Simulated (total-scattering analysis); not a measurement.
# Liquid Rb(I₀.₆₄,Br₀.₃₆): partial g(r) and coordination numbers

The sample is liquid Rb(I₀.₆₄,Br₀.₃₆) at 1200 K, 600 atoms in a periodic box. The method: classical molecular dynamics, Lennard-Jones and Coulomb ion parameters for SPC/E (Joung and Cheatham, J. Phys. Chem. B 112, 9020 (2008)), full charges. The density is 2.29 g/cm³. All curves are averages over 8.4 ps. How it was made: 600 atoms placed at random at 3.05 g/cm³, melted at 1800 K for 8 ps, cooled at 100 K/ps. Whether it lies above its melting point isn't tested.

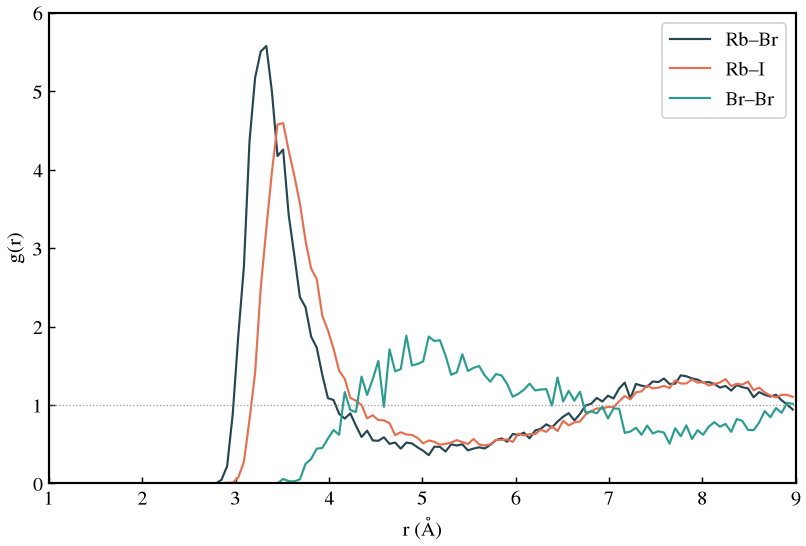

Rb–Rb, I–I and I–Br are left out.

**How far apart are the nearest Rb–Br neighbours?** 3.25 Å, where the Rb–Br curve has its first maximum.

**Up to what distance does the first shell of Br around Rb reach?** To the first minimum, 5.06 Å.

**Each Rb has 1.70 Br neighbours in that shell. The sample holds 50.0 % Rb and 18.0 % Br atoms. How many Rb surround each Br?** 1.70 × 50.0/18.0 = 4.71, since both counts are of the same pairs.

Unless a measurement is named, the values are calculated.

Measured cost: 23 s on 1 thread of Arm Neoverse V2, shared host (LAMMPS, dynamics of 15174 steps in all, Rb25I16Br9, 600 atoms).
